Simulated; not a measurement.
# Na vacancy in Na₂MoO₄: how the atoms around it move

A Na vacancy in Na₂MoO₄, a crystal with space group Fd3̄m: charge state −1, in a supercell of 55 atoms. The atoms were relaxed with PBEsol.

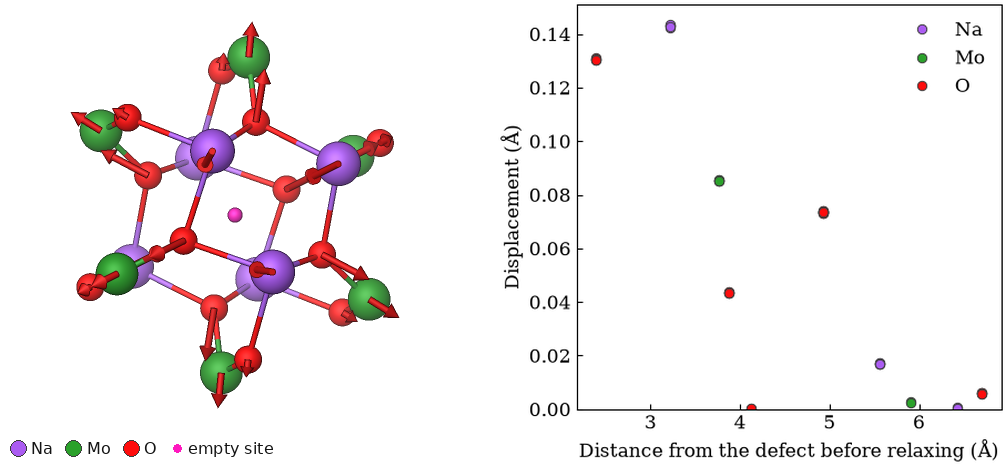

Left: the surroundings of the defect before relaxing, with arrows 10 times as long as the displacements. Right: how far each atom moves.

The nearest neighbours of the empty site are six O. Their distance from it grows from 2.39 to 2.52 Å on average. The largest displacement is 0.14 Å; beyond 4.5 Å, half the shortest distance between a defect and its periodic image, no atom moves by more than 0.08 Å.

Measured cost: 19 s on 4 threads of Arm Neoverse V2, shared host (relaxation of atoms, PBEsol, Na15Mo8O32, 55 atoms, charge -1, k-mesh 1×1×1, cutoff 420 eV).
